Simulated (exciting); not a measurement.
# A series of single points on Pt3Rh

System: Pt3Rh (Pm-3m, 4 atoms in the cell).
Method: Kohn-Sham DFT of a periodic cell, PBEsol, all-electron LAPW+lo, shipped species files, no spin polarisation (exciting sodium).

The 7 runs differ only in the geometry, by an even scaling of the cell at fixed fractional positions. The structure derives from a Materials Project entry.

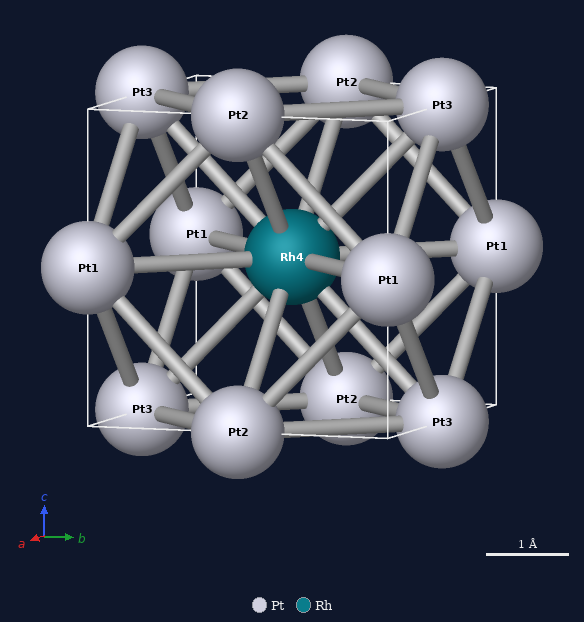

Figure 1. The structure of run 4 (ball-and-stick view of the cell of the calculation, seen slightly off an axis; atoms are numbered from 1 in the order of the input).

### Input of run 4
```
<input>
  <title>Pt3Rh</title>
  <structure speciespath="./" tshift="false">
    <crystal scale="1">
      <basevect>7.388581573511 0.000000000000 0.000000000000</basevect>
      <basevect>0.000000000000 7.388581573511 0.000000000000</basevect>
      <basevect>0.000000000000 0.000000000000 7.388581573511</basevect>
    </crystal>
    <species speciesfile="Pt.xml" rmt="2.3">
      <atom coord="0.000000000000 0.000000000000 0.500000000000"/>
      <atom coord="0.000000000000 0.500000000000 0.000000000000"/>
      <atom coord="0.500000000000 0.000000000000 0.000000000000"/>
    </species>
    <species speciesfile="Rh.xml" rmt="2.3">
      <atom coord="0.500000000000 0.500000000000 0.500000000000"/>
    </species>
  </structure>
  <groundstate do="fromscratch" ngridk="7 7 7" rgkmax="9" gmaxvr="14" lmaxapw="10" lmaxmat="10" lmaxvr="8" xctype="GGA_PBE_SOL" stype="Fermi Dirac" swidth="0.00183747" nempty="30" ValenceRelativity="iora*" epsengy="1e-05" epspot="1e-05" maxscl="60" tforce="true" outputlevel="normal"/>
</input>
```

Command:
```bash
OMP_NUM_THREADS=1 exciting_smp
```

Lattice vectors (Å) and fractional positions of run 4:
```
   3.909869    0.000000    0.000000
   0.000000    3.909869    0.000000
   0.000000    0.000000    3.909869
Pt  0.000000  0.000000  0.500000
Pt  0.000000  0.500000  0.000000
Pt  0.500000  0.000000  0.000000
Rh  0.500000  0.500000  0.500000
```

Run 3 has the same physical settings and fractional positions; its lattice vectors (Å) are:
```
   3.883627    0.000000    0.000000
   0.000000    3.883627    0.000000
   0.000000    0.000000    3.883627
```

### Results, with one run withheld

| run | volume per atom (Å³) | free energy per atom, from the lowest run given (meV) |
| --- | --- | --- |
| 1 | 14.046 | 23.88 |
| 2 | 14.345 | 3.88 |
| 3 | 14.644 | ? |
| 4 | 14.943 | 0.00 |
| 5 | 15.241 | 18.51 |
| 6 | 15.540 | 40.92 |
| 7 | 15.839 | 74.46 |

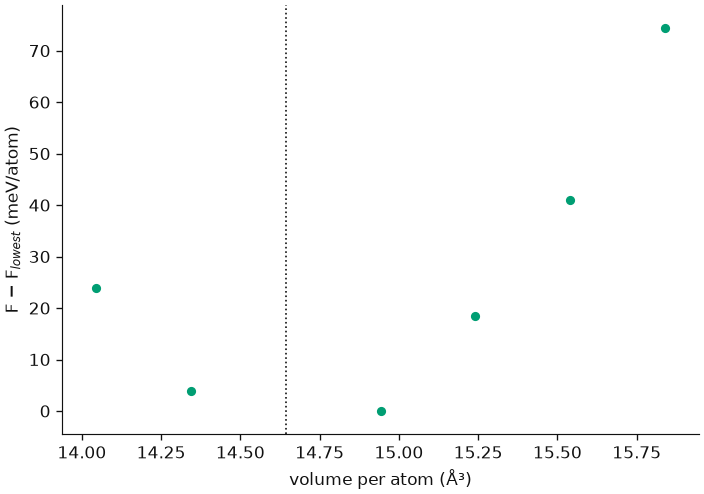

Figure 2. Free energy per atom of the runs given; the dotted line marks run 3.

Fit the runs given and predict run 3.

A cubic polynomial in V^(−2/3) (the Birch–Murnaghan form), fitted to the 6 runs given, misses them by at most 1.63 meV per atom. With x = V^(−2/3) − 0.16463 Å⁻², it reads F = 2.3887 − 5247.9 x + 1.1201e+06 x² + 5.4455e+06 x³ (meV per atom). At run 3 it gives −3.67 meV per atom, and the run itself gives −3.23. The fit has its minimum at 14.662 Å³ per atom, where V d²F/dV² gives 313 GPa: the bulk modulus at this level, since symmetry fixes the shape and the positions.

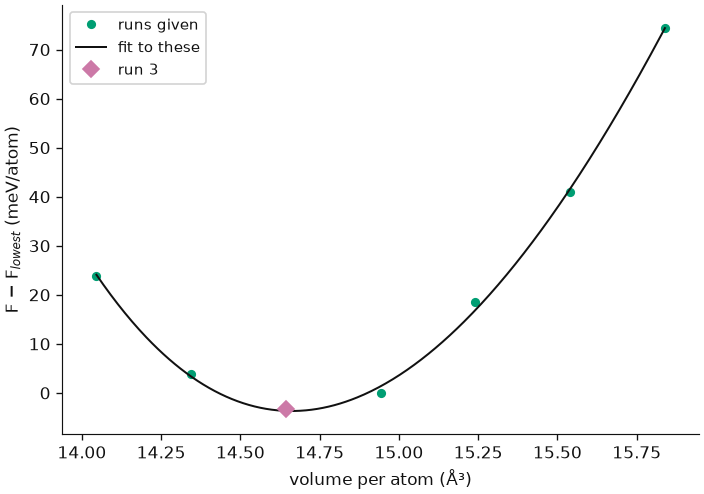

Figure 3. The fit and the withheld run.

### Some lines of the output (run 3)
```
[...]
 Fermi energy                               :         0.48082341
 DOS at Fermi energy (states/Ha/cell)       :       199.89712874
 Absolute change in total energy   (target) :  0.277776E-03  ( 0.100000E-04)
 Total energy                               :    -60107.63429606
 DOS at Fermi energy (states/Ha/cell)       :       199.89711828
 Absolute change in total energy   (target) :  0.410086E-04  ( 0.100000E-04)
 Total energy                               :    -60107.63429640
 DOS at Fermi energy (states/Ha/cell)       :       199.89711311
 Absolute change in total energy   (target) :  0.337786E-06  ( 0.100000E-04)
 Total energy                               :    -60107.63429762
 DOS at Fermi energy (states/Ha/cell)       :       199.89711263
 Absolute change in total energy   (target) :  0.121619E-05  ( 0.100000E-04)
 Total energy                               :    -60107.63429710
 DOS at Fermi energy (states/Ha/cell)       :       199.89711260
```

Notes: Spin–orbit coupling is left out, which matters for Pt.

Wall times with 4 atoms in the input: PBEsol equation of state (6 runs), 2 to 2.6 min each; PBEsol single point, 2.4 min. They ran on one thread of Intel Xeon 6975P-C (Granite Rapids). This isn't a like-for-like benchmark. The hosts were shared with other jobs.
